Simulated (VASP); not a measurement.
# LiO: molecular dynamics, part 3 of 3

Wanted: temperature, pressure and structure of LiO along a short trajectory. The start is a cell from a database of measured crystal structures.

VASP 6.6.1; PBEsol; plane waves and PAW (O, Li).

So far. Step 2 (Relax the host): The run ended after 6 ionic steps, 0.113 eV below its first step, once forces and stress met EDIFFG = -0.02.

### Step 3. Molecular dynamics (continued)

The trajectory, sampled:

| time (fs) | T (K) | potential (meV/atom) |
| --- | --- | --- |
| 1.0 | 1199 | 0.0 |
| 18.0 | 363 | 107.3 |
| 34.0 | 622 | 87.9 |
| 51.0 | 571 | 110.1 |
| 67.0 | 780 | 98.8 |
| 84.0 | 998 | 93.3 |
| 101.0 | 997 | 116.6 |
| 117.0 | 1072 | 128.5 |
| 134.0 | 1195 | 137.3 |
| 150.0 | 892 | 192.5 |
| 167.0 | 1470 | 142.8 |
| 184.0 | 1141 | 197.8 |
| 200.0 | 1335 | 185.3 |
| 217.0 | 1531 | 172.8 |
| 233.0 | 1255 | 206.0 |
| 250.0 | 1291 | 195.9 |

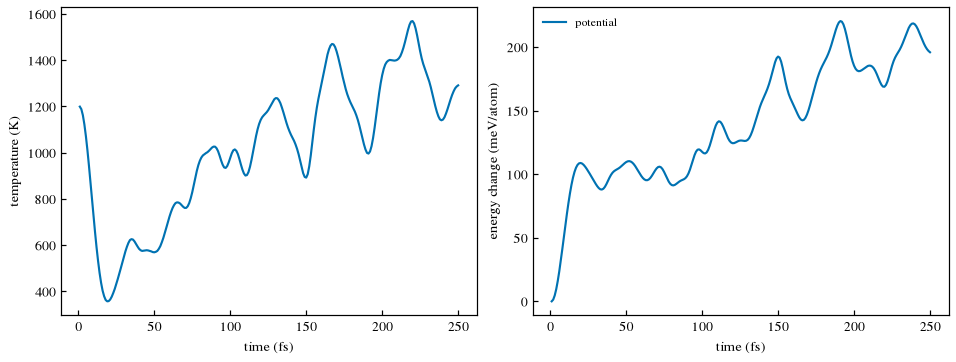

Temperature and energies against time.

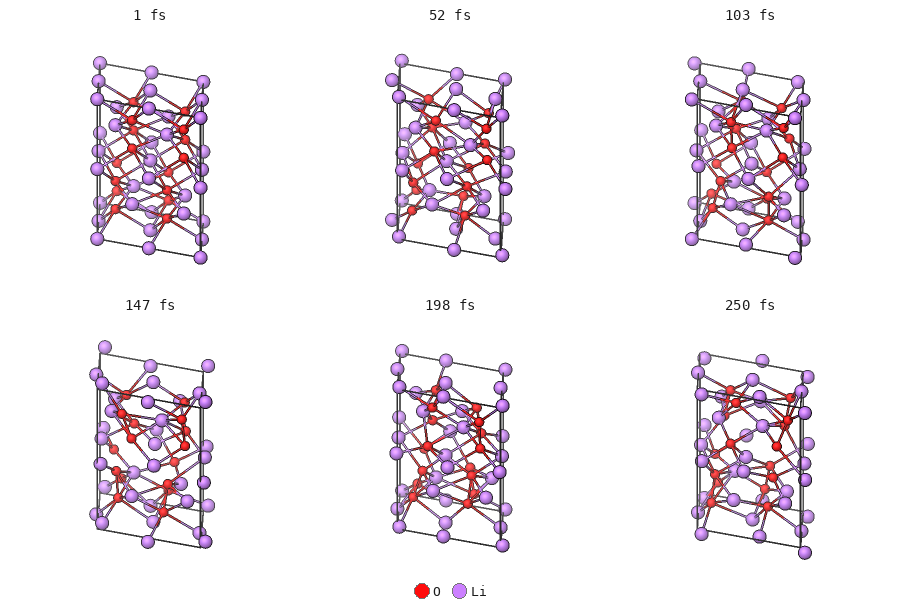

6 frames of the run. Bonds to atoms that aren't drawn are left out.

Mean square displacement at the end: O 0.13 Å², Li 0.18 Å².

Positions (Å) and forces (eV/Å) at 250.0 fs:

```xyz
32
Lattice="6.262 0.000 0.000 -3.131 5.423 0.000 0.000 0.000 7.582" Properties=species:S:1:pos:R:3:forces:R:3 pbc="T T T"
O     1.827    0.818    1.150   -0.912    0.903   -0.504
O    -0.022    3.577    1.233   -0.033    0.236    1.688
O     4.657    0.845    1.057    0.316   -0.049    1.843
O     3.369    3.626    0.898   -1.333    0.049    1.747
O    -0.100    2.023    5.206    0.224   -0.926    1.238
O    -1.511    5.125    5.148   -0.012   -1.360    0.247
O     3.568    1.990    5.154   -0.647   -0.170   -1.332
O     1.731    4.401    4.578   -0.171   -0.056   -0.442
O     1.375    1.053    2.541   -0.020    0.328    0.035
O    -0.467    3.783    2.938    0.901   -1.549   -1.936
O     4.768    0.956    2.611    0.135   -1.476   -1.296
O     3.227    3.494    2.433   -1.098   -0.204   -0.622
O    -0.244    1.659    6.649    1.236    0.989   -1.635
O    -1.758    4.423    6.419    0.133    1.021   -0.724
O     3.321    1.792    6.524    0.581    0.590    0.946
O     1.353    4.474    6.873   -0.106   -1.180    0.354
Li    3.074    5.058    3.585    0.641    1.062    0.274
Li    4.688    2.486    3.525    0.130    0.584    1.062
Li    0.594    4.969    3.405   -0.279    1.991    0.531
Li    1.654    2.992    3.493   -0.605   -1.202    0.130
Li    5.986    0.019    7.354    0.372   -0.963    0.533
Li   -1.607    2.838    7.542    0.275   -0.872   -0.449
Li   -0.356    4.945    0.019    0.669    0.658    0.153
Li    1.532    2.534    7.579    0.145    0.753    0.434
Li    1.817    1.243    6.023   -1.801   -0.827   -1.608
Li    0.176    3.752    5.617   -0.300    0.673   -0.409
Li    4.661    0.487    5.609   -0.018    0.403    0.098
Li    2.895    3.662    5.602    0.750    0.079    0.957
Li   -0.143    1.876    1.613    0.246   -0.872    0.658
Li   -1.711    4.621    1.949    0.503    0.270   -0.258
Li    3.151    1.625    2.132   -0.195    0.007   -0.852
Li    1.663    4.209    1.479    0.259    1.094   -0.871
```

This step gave:

- electronic cycles: 1017
- electrons: 112
- mean temperature over the second half: 1246 K
- mean potential energy over the second half: -4.822 eV/atom

The pair distribution g(r) has structure finer than the step of the table below, so its rows give means over 0.25 Å, whole bins alone (the curve runs from 0.0429 to 5.96 Å). Peaks (Å: height): O-O 1.500: 2.20, 3.129: 2.38, 4.157: 1.11, 5.357: 1.53; O-Li 1.929: 3.89, 4.757: 1.43; Li-Li 2.786: 2.41, 3.986: 1.05, 5.100: 1.52.

Second half of the stage. Table of pair distribution g(r) by r; means over each step:

| r (Å) | O-O | O-Li | Li-Li |
| --- | --- | --- | --- |
| 1.00 | 0 | 0 | 0 |
| 1.25 | 0.196 | 0 | 0 |
| 1.50 | 1.56 | 0.0955 | 0 |
| 1.75 | 0.292 | 2.13 | 0.0100 |
| 2.00 | 0.0762 | 3.00 | 0.128 |
| 2.25 | 0.103 | 1.50 | 0.826 |
| 2.50 | 0.223 | 0.549 | 1.54 |
| 2.75 | 1.03 | 0.461 | 1.97 |
| 3.00 | 2.09 | 0.697 | 1.60 |
| 3.25 | 2.06 | 0.810 | 1.07 |
| 3.50 | 1.32 | 0.943 | 0.694 |
| 3.75 | 0.889 | 0.916 | 0.710 |
| 4.00 | 0.786 | 0.907 | 0.924 |
| 4.25 | 0.985 | 0.950 | 0.771 |
| 4.50 | 0.526 | 1.27 | 0.743 |
| 4.75 | 0.327 | 1.40 | 0.932 |
| 5.00 | 0.761 | 1.23 | 1.36 |
| 5.25 | 1.34 | 1.04 | 1.41 |
| 5.50 | 1.41 | 0.921 | 1.01 |
| 5.75 | 1.08 | 0.687 | 0.743 |

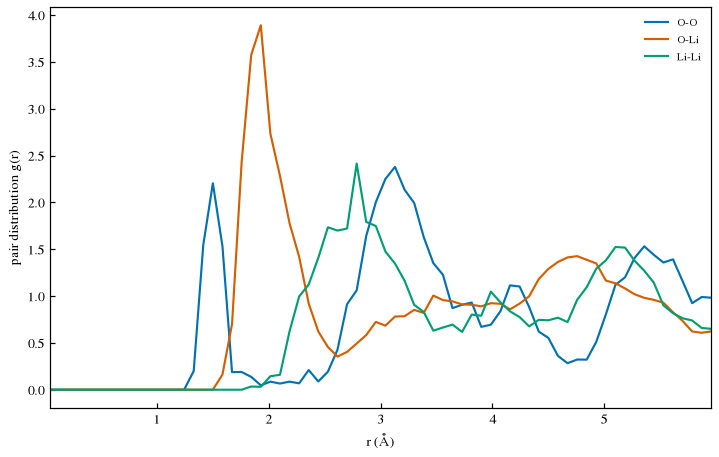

Pair distribution g(r) against r.

Beyond half the shortest lattice vector, 3.1 Å, g(r) counts periodic images.

The mean square displacement (O) oscillates, so the rows of the table below give means over windows of 20 fs about each position, cut where the curve ends. Its maxima inside the range that stand out by 2 % of the span (fs: Å²): 51.0: 0.0676, 101.0: 0.064, 148.0: 0.0945, 190.0: 0.130. Its minima: 80.0: 0.0478, 115.0: 0.0599, 161.0: 0.0891, 209.0: 0.118.

From every step, with the plain mean of all displacements taken off; figures from the saved frames alone differ a little. Table of mean square displacement by time; means over each step:

| time (fs) | O (Å²) | Li (Å²) |
| --- | --- | --- |
| 20 | 0.0375 | 0.0684 |
| 40 | 0.0645 | 0.0889 |
| 60 | 0.0640 | 0.0814 |
| 80 | 0.0510 | 0.0697 |
| 100 | 0.0621 | 0.0662 |
| 120 | 0.0653 | 0.0918 |
| 140 | 0.0891 | 0.120 |
| 160 | 0.0912 | 0.147 |
| 180 | 0.115 | 0.135 |
| 200 | 0.124 | 0.121 |
| 220 | 0.128 | 0.101 |
| 240 | 0.140 | 0.143 |

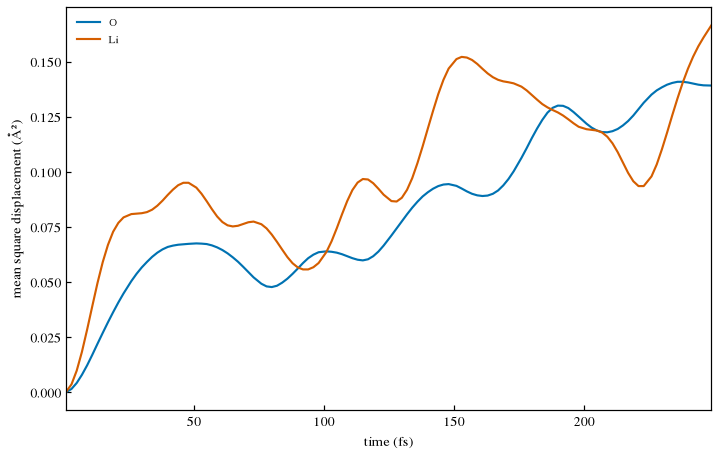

Mean square displacement against time.

### Step 4. Molecular dynamics, bad settings

INCAR reads:

```
SYSTEM = LiO
PREC = Normal
ENCUT = 120
EDIFF = 1E-04
NELM = 60
ISMEAR = -1
SIGMA = 0.1034
LREAL = Auto
ALGO = Fast
GGA = PS
LWAVE = .FALSE.
LCHARG = .FALSE.
NCORE = 4
IBRION = 0
NSW = 30
POTIM = 1
TEBEG = 600
MDALGO = 1
ANDERSEN_PROB = 0
ISYM = 0
NWRITE = 1
```

POSCAR reads:

```
LiO
1.0
    6.2619266290      0.0000000000      0.0000000000
   -3.1309633144      5.4229875374      0.0000000000
    0.0000000000      0.0000000000      7.5824850025
O Li
16 16
Direct
    0.3333333334      0.1666666666      0.1490877942
    0.3333333334      0.6666666666      0.1490877942
    0.8333333334      0.1666666666      0.1490877942
    0.8333333334      0.6666666666      0.1490877942
    0.1666666666      0.3333333334      0.6490877942
    0.1666666666      0.8333333334      0.6490877942
    0.6666666667      0.3333333334      0.6490877942
    0.6666666667      0.8333333334      0.6490877942
    0.3333333334      0.1666666666      0.3509122058
    0.3333333334      0.6666666666      0.3509122058
    0.8333333334      0.1666666666      0.3509122058
    0.8333333334      0.6666666666      0.3509122058
    0.1666666666      0.3333333334      0.8509122058
    0.1666666666      0.8333333334      0.8509122058
    0.6666666667      0.3333333334      0.8509122058
    0.6666666667      0.8333333334      0.8509122058
    0.0000000000      0.0000000000      0.5000000000
    0.0000000000      0.5000000000      0.5000000000
    0.5000000000      0.0000000000      0.5000000000
    0.5000000000      0.5000000000      0.5000000000
    0.0000000000      0.0000000000      0.0000000000
    0.0000000000      0.5000000000      0.0000000000
    0.5000000000      0.0000000000      0.0000000000
    0.5000000000      0.5000000000      0.0000000000
    0.3333333334      0.1666666666      0.7500000000
    0.3333333334      0.6666666666      0.7500000000
    0.8333333334      0.1666666666      0.7500000000
    0.8333333334      0.6666666666      0.7500000000
    0.1666666666      0.3333333334      0.2500000000
    0.1666666666      0.8333333334      0.2500000000
    0.6666666667      0.3333333334      0.2500000000
    0.6666666667      0.8333333334      0.2500000000
```

KPOINTS reads:

```
Automatic mesh
0
Gamma
1 1 1
0 0 0
```

Potentials, in the order of the species: O and Li (PBE family, release 64).

Command:

```
mpirun -np 4 vasp_gam
```

What it wrote:

```text
[... set-up lines as in an earlier step ...]
 entering main loop
       N       E                     dE             d eps       ncg     rms          rms(c)
DAV:   1     0.133272101809E+03    0.13327E+03   -0.27824E+04   202   0.449E+02
DAV:   2    -0.258262278228E+03   -0.39153E+03   -0.36975E+03   196   0.174E+02
DAV:   3    -0.280732413863E+03   -0.22470E+02   -0.21855E+02   172   0.393E+01
DAV:   4    -0.280976024267E+03   -0.24361E+00   -0.24255E+00   164   0.375E+00
DAV:   5    -0.280981144289E+03   -0.51200E-02   -0.51114E-02   172   0.389E-01    0.729E+01
RMM:   6    -0.185412074463E+03    0.95569E+02   -0.14310E+02   146   0.332E+01    0.349E+01
RMM:   7    -0.175838153360E+03    0.95739E+01   -0.55961E+01   146   0.212E+01    0.906E+00
RMM:   8    -0.176040290099E+03   -0.20214E+00   -0.25081E+00   146   0.493E+00    0.160E+00
RMM:   9    -0.175968378434E+03    0.71912E-01   -0.20972E-01   146   0.124E+00    0.539E-01
RMM:  10    -0.175964683177E+03    0.36953E-02   -0.84384E-02   146   0.828E-01    0.285E-01
RMM:  11    -0.175961902748E+03    0.27804E-02   -0.81340E-03   146   0.257E-01    0.706E-02
RMM:  12    -0.175962483516E+03   -0.58077E-03   -0.42259E-03   146   0.155E-01    0.874E-02
RMM:  13    -0.175962113823E+03    0.36969E-03   -0.96582E-04   138   0.883E-02    0.113E-02
RMM:  14    -0.175962118124E+03   -0.43014E-05   -0.10563E-04    89   0.261E-02
      1 T=   613. E= -.17350724E+03 F= -.17596212E+03 E0= -.17596205E+03  EK= 0.24549E+01 SP= 0.00E+00 SK= 0.00E+00
 bond charge predicted
       N       E                     dE             d eps       ncg     rms          rms(c)
DAV:   1    -0.176335980931E+03   -0.37387E+00   -0.66639E+00   162   0.919E+00    0.253E+00
RMM:   2    -0.176278174420E+03    0.57807E-01   -0.20505E-01   146   0.152E+00    0.112E+00
RMM:   3    -0.176280263524E+03   -0.20891E-02   -0.38812E-02   146   0.613E-01    0.201E-01
RMM:   4    -0.176281396110E+03   -0.11326E-02   -0.33793E-03   146   0.147E-01    0.506E-02
RMM:   5    -0.176281324404E+03    0.71705E-04   -0.52458E-04   117   0.612E-02
      2 T=   693. E= -.17350561E+03 F= -.17628132E+03 E0= -.17628126E+03  EK= 0.27757E+01 SP= 0.00E+00 SK= 0.00E+00
[... from here on, the cycles between the ionic steps are left out ...]
      3 T=   851. E= -.17350401E+03 F= -.17691413E+03 E0= -.17691407E+03  EK= 0.34101E+01 SP= 0.00E+00 SK= 0.00E+00
      4 T=  1095. E= -.17350580E+03 F= -.17789505E+03 E0= -.17789499E+03  EK= 0.43893E+01 SP= 0.00E+00 SK= 0.00E+00
      5 T=  1420. E= -.17351963E+03 F= -.17920783E+03 E0= -.17920775E+03  EK= 0.56882E+01 SP= 0.00E+00 SK= 0.00E+00
      6 T=  1775. E= -.17355695E+03 F= -.18067027E+03 E0= -.18067017E+03  EK= 0.71133E+01 SP= 0.00E+00 SK= 0.00E+00
      7 T=  2040. E= -.17361897E+03 F= -.18179293E+03 E0= -.18179276E+03  EK= 0.81740E+01 SP= 0.00E+00 SK= 0.00E+00
      8 T=  2038. E= -.17366516E+03 F= -.18182984E+03 E0= -.18182950E+03  EK= 0.81647E+01 SP= 0.00E+00 SK= 0.00E+00
      9 T=  1690. E= -.17362701E+03 F= -.18039703E+03 E0= -.18039635E+03  EK= 0.67700E+01 SP= 0.00E+00 SK= 0.00E+00
     10 T=  1201. E= -.17352565E+03 F= -.17833744E+03 E0= -.17833628E+03  EK= 0.48118E+01 SP= 0.00E+00 SK= 0.00E+00
     11 T=   945. E= -.17349266E+03 F= -.17727751E+03 E0= -.17727612E+03  EK= 0.37848E+01 SP= 0.00E+00 SK= 0.00E+00
     12 T=  1063. E= -.17355478E+03 F= -.17781502E+03 E0= -.17781383E+03  EK= 0.42602E+01 SP= 0.00E+00 SK= 0.00E+00
     13 T=  1371. E= -.17360818E+03 F= -.17910129E+03 E0= -.17910041E+03  EK= 0.54931E+01 SP= 0.00E+00 SK= 0.00E+00
     14 T=  1638. E= -.17361679E+03 F= -.18018146E+03 E0= -.18018073E+03  EK= 0.65647E+01 SP= 0.00E+00 SK= 0.00E+00
     15 T=  1753. E= -.17361056E+03 F= -.18063389E+03 E0= -.18063319E+03  EK= 0.70233E+01 SP= 0.00E+00 SK= 0.00E+00
     16 T=  1677. E= -.17359291E+03 F= -.18031156E+03 E0= -.18031088E+03  EK= 0.67186E+01 SP= 0.00E+00 SK= 0.00E+00
     17 T=  1431. E= -.17356172E+03 F= -.17929752E+03 E0= -.17929687E+03  EK= 0.57358E+01 SP= 0.00E+00 SK= 0.00E+00
     18 T=  1096. E= -.17353141E+03 F= -.17792146E+03 E0= -.17792084E+03  EK= 0.43900E+01 SP= 0.00E+00 SK= 0.00E+00
     19 T=   759. E= -.17351332E+03 F= -.17655581E+03 E0= -.17655519E+03  EK= 0.30425E+01 SP= 0.00E+00 SK= 0.00E+00
     20 T=   483. E= -.17350628E+03 F= -.17544091E+03 E0= -.17544029E+03  EK= 0.19346E+01 SP= 0.00E+00 SK= 0.00E+00
     21 T=   291. E= -.17350492E+03 F= -.17467231E+03 E0= -.17467167E+03  EK= 0.11674E+01 SP= 0.00E+00 SK= 0.00E+00
     22 T=   190. E= -.17350527E+03 F= -.17426559E+03 E0= -.17426495E+03  EK= 0.76032E+00 SP= 0.00E+00 SK= 0.00E+00
     23 T=   177. E= -.17350507E+03 F= -.17421476E+03 E0= -.17421415E+03  EK= 0.70969E+00 SP= 0.00E+00 SK= 0.00E+00
     24 T=   255. E= -.17350371E+03 F= -.17452397E+03 E0= -.17452343E+03  EK= 0.10203E+01 SP= 0.00E+00 SK= 0.00E+00
     25 T=   428. E= -.17350209E+03 F= -.17521587E+03 E0= -.17521542E+03  EK= 0.17138E+01 SP= 0.00E+00 SK= 0.00E+00
     26 T=   702. E= -.17350366E+03 F= -.17631737E+03 E0= -.17631699E+03  EK= 0.28137E+01 SP= 0.00E+00 SK= 0.00E+00
     27 T=  1072. E= -.17351574E+03 F= -.17781018E+03 E0= -.17780985E+03  EK= 0.42944E+01 SP= 0.00E+00 SK= 0.00E+00
     28 T=  1492. E= -.17354944E+03 F= -.17952653E+03 E0= -.17952622E+03  EK= 0.59771E+01 SP= 0.00E+00 SK= 0.00E+00
     29 T=  1845. E= -.17361166E+03 F= -.18100274E+03 E0= -.18100238E+03  EK= 0.73911E+01 SP= 0.00E+00 SK= 0.00E+00
 bond charge predicted
 prediction of wavefunctions
       N       E                     dE             d eps       ncg     rms          rms(c)
DAV:   1    -0.181436034585E+03   -0.43337E+00   -0.62592E-02   204   0.877E+00    0.314E-01
RMM:   2    -0.181447636326E+03   -0.11602E-01   -0.13544E-01   146   0.100E+00    0.144E-01
RMM:   3    -0.181448468456E+03   -0.83213E-03   -0.91458E-03   149   0.263E-01    0.802E-02
RMM:   4    -0.181448632152E+03   -0.16370E-03   -0.11328E-03   137   0.881E-02    0.187E-02
RMM:   5    -0.181448654278E+03   -0.22126E-04   -0.18279E-04    95   0.351E-02
     30 T=  1940. E= -.17367536E+03 F= -.18144865E+03 E0= -.18144815E+03  EK= 0.77733E+01 SP= 0.00E+00 SK= 0.00E+00
Information: wavefunction orthogonal band   73  0.7952
 bond charge predicted
 prediction of wavefunctions
 wavefunctions rotated
```

It took 5.6 s on 4 MPI ranks of AMD EPYC 9R45, shared host; peak memory 0.31 GiB.

OUTCAR, selected parts (step 4):

```text
 Found      1 irreducible k-points:

   dimension x,y,z NGX =    18 NGY =   18 NGZ =   20
   dimension x,y,z NGXF=    36 NGYF=   36 NGZF=   40

   ENCUT  =  120.0 eV   8.82 Ry    2.97 a.u.   5.59  5.59  6.77*2*pi/ulx,y,z

   NELECT =     112.0000    total number of electrons

 E-fermi :   5.8301

 k-point     1 :       0.0000    0.0000    0.0000
  band No.  band energies     occupation
    ...
     52       4.0359      2.00000
     53       4.1309      2.00000
     54       4.3821      2.00000
     55       4.8554      1.99984
     56       4.9352      1.99965
     57       6.6854      0.00051
     58       8.0105      0.00000
     59       8.7061      0.00000
     60       8.8560      0.00000
     61       9.1063      0.00000
    ...

  energy-cutoff  :      120.00
  volume of cell :      257.49
      direct lattice vectors                 reciprocal lattice vectors
     6.261926629  0.000000000  0.000000000     0.159695260  0.092200101  0.000000000
    -3.130963314  5.422987537  0.000000000     0.000000000  0.184400202  0.000000000
     0.000000000  0.000000000  7.582485003     0.000000000  0.000000000  0.131882885

 POSITION                                       TOTAL-FORCE (eV/Angst)
 -----------------------------------------------------------------------------------
      1.62418      1.04765      1.18318         0.379956      0.024875     -3.882680
     -0.08063      3.71597      1.22345        -0.029501     -0.333861      5.274008
      4.89035      0.91794      1.34941         0.010238     -0.702363     -1.413814
      3.06028      3.47188      1.19688         0.050796      0.483615      2.565090
      0.01664      1.68743      4.97789        -0.611102      0.292187      1.687335
     -1.44038      4.48481      5.03015        -0.199030     -0.463717     -6.594547
      3.19561      1.99950      4.92367        -0.011263     -1.010844      0.537940
      1.51413      4.51478      5.00802        -0.204747      0.493458     -6.377609
      1.32117      0.85693      2.42808        -0.443071     -0.380828      3.712355
     -0.08768      3.62539      2.70643         0.428805      1.163598     -5.548925
      4.80126      1.09651      2.65137        -0.539729     -0.370502      1.264102
      2.93114      3.40028      2.54070         0.713807      0.135603     -2.456117
      0.00476      1.68611      6.32248         0.166424      0.225031     -1.736840
     -1.48198      4.61605      6.30166        -0.077466      0.080791      6.749064
      3.06654      1.91450      6.24604         0.577428     -0.550878      0.399788
      1.60393      4.42390      6.28063         0.346304      0.312787      6.918310
      2.98574      5.36257      3.79007         0.277034      0.031725      0.022993
     -1.48368      2.76211      3.83690        -0.245697     -0.128316      0.032236
      3.19902      0.08408      3.88659        -0.196654     -0.123729     -0.263505
      1.59126      2.63685      3.88393        -0.401222      0.117957     -0.393393
      0.12592      0.03537      7.47869        -0.015565     -0.144715      0.446289
     -1.48500      2.59434      0.08818        -0.404762      0.373433     -0.184310
     -0.01089      5.38119      0.17895         0.044087      0.211732     -0.532339
      1.59654      2.73147      0.03368        -0.129033      0.039178     -0.244254
      1.65556      0.89342      5.59678        -0.154527      0.263104      0.000333
      0.02042      3.50155      5.74799         0.022882      0.107179     -0.075077
      4.60062      0.87040      5.78927         0.154431      0.143746     -0.220764
      3.22036      3.70567      5.74672         0.057115     -0.012159     -0.220233
      0.03874      1.99344      1.82317         0.277575     -0.344178      0.373271
     -1.73919      4.50476      1.98200         0.120756     -0.435193     -0.165839
      3.17155      1.63959      1.92738         0.063472      0.396774      0.196696
      1.54620      4.51423      1.94865        -0.034974      0.122623     -0.065853
 -----------------------------------------------------------------------------------
    total drift:                               -0.007233      0.018112     -0.196292

  FREE ENERGIE OF THE ION-ELECTRON SYSTEM (eV)
  ---------------------------------------------------
  free  energy   TOTEN  =      -181.4486542777 eV

  energy  without entropy=     -181.4476395740  energy(sigma->0) =     -181.44814693

[... 3 parts as in an earlier step ...]

[... 1 further part left out ...]
```

The fault in the input: cutoff far too low. The run ended without an error.

### Step 5. What came out

```json
{
 "stage 1 (nhc, 1200 to 1200 K)": "mean temperature over the second half 1246 K"
}
```

What this shows: Over the second half of the last stage the temperature averages 1246 K, against a target of 1200 K at its end. The stage lasts 249 fs, and over its second half the mean square displacements average 0.11 Å² for O and 0.13 Å² for Li. The run is short and the cell small, so averages carry sampling noise and a crystal can overheat past its melting point. The potential energy still drifts in the second half, so the structure has not settled and the averages are not those of equilibrium. Pair distances beyond half the cell's width count periodic images.

[Lines on the potential files, build, host, timing and source positions are cut from VASP's logs without a mark.]

[Logs are printed without paths, hosts, clocks, repeated set-up lines and the standing remarks that a program may print on its own settings, such as how far it seeks lower states.]

[Hosts, paths, dates, database ids (printed as entryN), source tags and the programs' standing remarks are cut or masked in the printed files.]

[Runs that stopped without an error message from VASP are left out.]
